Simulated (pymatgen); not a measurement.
# Powder pattern of CoSi

CoSi is cubic, space group P2₁3 (No. 198). What is shown is a simulation from the crystal structure: Cu Kα₁ radiation (1.5406 Å), from 10° to 90°, kinematic theory, B factors of 1.3 to 2.1 Å². Lines under 1 % of the strongest are left out.

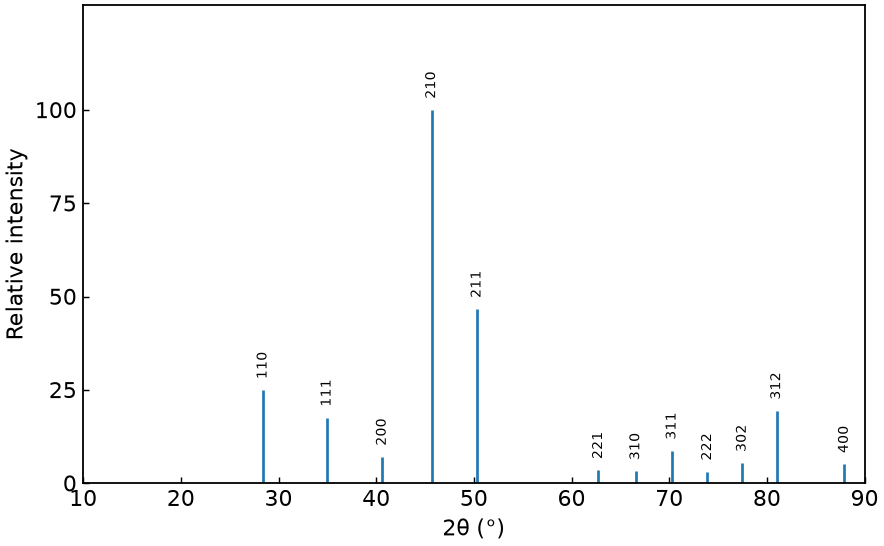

## Exercises

1. The line at 50.32° is (211). How long is the edge of the cubic cell?
2. Where would the line at 50.32° stand with Co Kα radiation (1.79026 Å)?
3. What d belongs to the highest line, at 2θ = 45.67°?

## Answers

1. a = d√6 = 1.812 × 2.449 = 4.44 Å.
2. The spacing stays at 1.812 Å, so sin θ = 1.79026 / (2 × 1.812) = 0.4940 and 2θ = 59.2°.
3. d = λ / (2 sin θ) = 1.5406 / (2 × sin 22.835°) = 1.985 Å; the planes are (210).

Run time: 1.5 s on 1 thread of Arm Neoverse V1, shared host (pymatgen, X-ray powder pattern, CoSi).
